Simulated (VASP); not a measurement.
# Shielding tensors and field gradients of CaO (Lime)

Aim: NMR shielding tensors and field gradients of CaO (Lime). The cell is of the rock-salt type, one of the forms listed for this formula. The start is a cell from a database of measured crystal structures.

Program: VASP 6.6.1. Level of theory: PBE; plane waves and PAW (Ca_sv, O), in the first sound run; inputs show where later runs differ. Results are calculated unless marked as measured.

### Step 1. Starting point

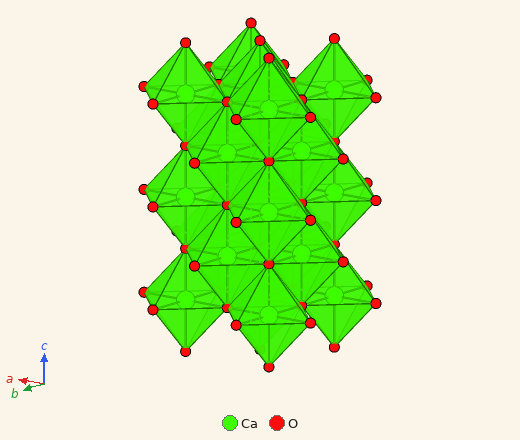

Start, viewed from a free direction; calcium green, oxygen red. 1×1×2 cells are drawn. This picture shows the conventional cell, with its axes. Some periodic images of atoms are drawn too.

As a file:

```cif
data_structure
_symmetry_space_group_name_H-M 'Fm-3m'
_symmetry_Int_Tables_number 225
_cell_length_a 4.8130
_cell_length_b 4.8130
_cell_length_c 4.8130
_cell_angle_alpha 90.000
_cell_angle_beta 90.000
_cell_angle_gamma 90.000
_cell_volume 111.49
loop_
_atom_site_label
_atom_site_type_symbol
_atom_site_symmetry_multiplicity
_atom_site_Wyckoff_symbol
_atom_site_fract_x
_atom_site_fract_y
_atom_site_fract_z
_atom_site_occupancy
Ca1 Ca 4 a 0.00000 0.00000 0.00000 1
O1 O 4 b 0.50000 0.00000 0.00000 1
```

### Step 2. Ground state

A ground-state run shows first whether the cell has a gap, which the response steps need; its size sets how fine their mesh has to be.

File INCAR:

```
SYSTEM = CaO
PREC = Accurate
ENCUT = 520
EDIFF = 1E-07
NELM = 100
ISMEAR = 0
SIGMA = 0.01
LREAL = .FALSE.
ALGO = Normal
GGA = PE
NBANDS = 14
LORBIT = 11
LWAVE = .FALSE.
LCHARG = .FALSE.
KPAR = 2
```

File POSCAR:

```
CaO
1.0
    0.0000000000      2.4065000000      2.4065000000
    2.4065000000      0.0000000000      2.4065000000
    2.4065000000      2.4065000000      0.0000000000
Ca O
1 1
Direct
    0.0000000000      0.0000000000      0.0000000000
    0.5000000000      0.5000000000      0.5000000000
```

File KPOINTS:

```
Automatic mesh
0
Gamma
7 7 7
0 0 0
```

Potentials, in the order of the species: Ca_sv and O (PBE family, release 64).

On the command line:

```
$ mpirun -np 2 vasp_std
```

Log:

```text
[banner, memory and clock lines left out]
running    2 mpi-ranks, on    1 nodes
 distrk:  each k-point on    1 cores,    2 groups
 distr:  one band on    1 cores,    1 groups

 POSCAR found type information on POSCAR CaO
 POSCAR found :  2 types and       2 ions
 LDA part: xc-table for (Slater+PW92), standard interpolation
 POSCAR, INCAR and KPOINTS ok, starting setup
 FFT: planning ... GRIDC
 FFT: planning ... GRID_SOFT
 FFT: planning ... GRID
 WAVECAR not read
 entering main loop
       N       E                     dE             d eps       ncg     rms          rms(c)
DAV:   1     0.128221648603E+03    0.12822E+03   -0.83571E+03   560   0.117E+03
DAV:   2    -0.880444442294E+01   -0.13703E+03   -0.12841E+03   730   0.305E+02
DAV:   3    -0.143382543672E+02   -0.55338E+01   -0.55019E+01   598   0.642E+01
DAV:   4    -0.145131637504E+02   -0.17491E+00   -0.17472E+00   880   0.943E+00
DAV:   5    -0.145141993992E+02   -0.10356E-02   -0.10356E-02   598   0.847E-01    0.857E+00
DAV:   6    -0.128636819154E+02    0.16505E+01   -0.58563E+00   584   0.236E+01    0.363E+00
DAV:   7    -0.128047780815E+02    0.58904E-01   -0.54498E-01   684   0.734E+00    0.178E+00
DAV:   8    -0.128026106084E+02    0.21675E-02   -0.74302E-02   640   0.295E+00    0.337E-01
DAV:   9    -0.128019326873E+02    0.67792E-03   -0.80036E-03   712   0.658E-01    0.121E-01
DAV:  10    -0.128027030822E+02   -0.77039E-03   -0.11598E-03   592   0.366E-01    0.641E-02
DAV:  11    -0.128026438659E+02    0.59216E-04   -0.13489E-04   786   0.134E-01    0.694E-03
DAV:  12    -0.128026446440E+02   -0.77819E-06   -0.13710E-05   582   0.332E-02    0.577E-03
DAV:  13    -0.128026441073E+02    0.53673E-06   -0.18590E-06   776   0.126E-02    0.634E-04
DAV:  14    -0.128026441427E+02   -0.35392E-07   -0.76872E-08   398   0.305E-03
   1 F= -.12802644E+02 E0= -.12802644E+02  d E =-.652772E-62
```

Wall time 4.4 s (2 MPI ranks of Intel Xeon 6975P-C (Granite Rapids), shared host); peak memory 0.29 GiB; 7.6 s of CPU time.

The logs omit lines about the potential files and the build; timing stands in the text.

OUTCAR, selected parts (step 2):

```text
ion  position               nearest neighbor table
   1  0.000  0.000  0.000-   2 2.41   2 2.41   2 2.41   2 2.41   2 2.41   2 2.41
   2  0.500  0.500  0.500-   1 2.41   1 2.41   1 2.41   1 2.41   1 2.41   1 2.41

  LATTYP: Found a face centered cubic cell.
 ALAT       =     4.8130000000

 Subroutine GETGRP returns: Found 48 space group operations
 (whereof 48 operations were pure point group operations)

The static configuration has the point symmetry O_h .

 Found     20 irreducible k-points:

   k-points           NKPTS =     20   k-points in BZ     NKDIM =     20   number of bands    NBANDS=     14

   dimension x,y,z NGX =    28 NGY =   28 NGZ =   28
   dimension x,y,z NGXF=    56 NGYF=   56 NGZF=   56

   ENCUT  =  520.0 eV  38.22 Ry    6.18 a.u.   6.33  6.33  6.33*2*pi/ulx,y,z

   NELECT =      16.0000    total number of electrons

 k-points in reciprocal lattice and weights: Automatic mesh
   0.00000000  0.00000000  0.00000000       0.003
   0.14285714  0.00000000  0.00000000       0.023
   0.28571429  0.00000000  0.00000000       0.023
   0.42857143  0.00000000  0.00000000       0.023
   0.14285714  0.14285714  0.00000000       0.017
   0.28571429  0.14285714  0.00000000       0.070
   0.42857143  0.14285714  0.00000000       0.070
  -0.42857143  0.14285714  0.00000000       0.070
  -0.28571429  0.14285714  0.00000000       0.070
[...]
-0.42857143  0.42857143  0.14285714       0.070
  -0.28571429  0.42857143  0.14285714       0.070

 average (electrostatic) potential at core
       1 -44.0284       2 -70.2291

 E-fermi :   2.4417

 k-point     1 :       0.0000    0.0000    0.0000
  band No.  band energies     occupation
    ...
      4     -16.0940      2.00000
      5     -13.1982      2.00000
      6       2.3263      2.00000
      7       2.3263      2.00000
      8       2.3263      2.00000
      9       7.0060      0.00000
     10       8.5411      0.00000
     11       8.5411      0.00000
     12       8.5411      0.00000
     13      10.0395      0.00000
    ...

 k-point     2 :       0.1429    0.0000    0.0000
  band No.  band energies     occupation
    ...
      4     -16.1041      2.00000
      5     -12.9229      2.00000
      6       1.6585      2.00000
      7       2.0604      2.00000
      8       2.0604      2.00000
      9       7.8656      0.00000
     10       8.5031      0.00000
     11       8.8811      0.00000
     12       8.8811      0.00000
     13      10.5078      0.00000
    ...

 k-point     3 :       0.2857    0.0000    0.0000
  band No.  band energies     occupation
    ...
      4     -16.1268      2.00000
      5     -12.4136      2.00000
      6       0.5301      2.00000
      7       1.5417      2.00000
      8       1.5417      2.00000
      9       8.6730      0.00000
     10       9.5475      0.00000
     11       9.7303      0.00000
     12       9.7303      0.00000
     13      11.5684      0.00000
    ...

  Total        0.3109794      0.3109794      0.3109794      0.0000000      0.0000000      0.0000000
  in kB       17.8753545     17.8753545     17.8753545      0.0000000      0.0000000      0.0000000
  external PRESSURE =      17.8753545 kB  Pullay stress =       0.0000000 kB

  energy-cutoff  :      520.00
  volume of cell :       27.87
      direct lattice vectors                 reciprocal lattice vectors
     0.000000000  2.406500000  2.406500000    -0.207770621  0.207770621  0.207770621
     2.406500000  0.000000000  2.406500000     0.207770621 -0.207770621  0.207770621
     2.406500000  2.406500000  0.000000000     0.207770621  0.207770621 -0.207770621

 POSITION                                       TOTAL-FORCE (eV/Angst)
 -----------------------------------------------------------------------------------
      0.00000      0.00000      0.00000         0.000000      0.000000      0.000000
      2.40650      2.40650      2.40650         0.000000     -0.000000     -0.000000
 -----------------------------------------------------------------------------------
    total drift:                                0.000000      0.000000      0.000000

  FREE ENERGIE OF THE ION-ELECTRON SYSTEM (eV)
  ---------------------------------------------------
  free  energy   TOTEN  =       -12.8026441427 eV

  energy  without entropy=      -12.8026441427  energy(sigma->0) =      -12.80264414

 total charge
# of ion       s       p       d       tot
------------------------------------------
    1        2.041   5.881   0.299   8.220
    2        1.550   3.451   0.000   5.001
--------------------------------------------------
tot          3.590   9.332   0.299  13.221

[... 3 further parts left out ...]
```

The gap is read on the k-mesh alone, so it is an upper bound where the band edges lie off the mesh.

Numbers from this step:

| Quantity | Value |
| --- | --- |
| free energy (TOTEN) | -12.80 eV |
| Fermi energy | 2.442 eV |
| pressure | 1.788 GPa |
| gap on the k-mesh | 3.729 eV |
| least direct gap on the k-mesh | 4.105 eV |

The cell has a gap of 3.73 eV on this mesh.

(Continued in part 2 of 3.)

[Lines on the potential files, build, host, timing and source positions are cut from VASP's logs without a mark.]

[Logs are printed without paths, hosts, clocks, repeated set-up lines and the standing remarks that a program may print on its own settings, such as how far it seeks lower states.]

[Hosts, paths, dates, database ids (printed as entryN), source tags and the programs' standing remarks are cut or masked in the printed files.]
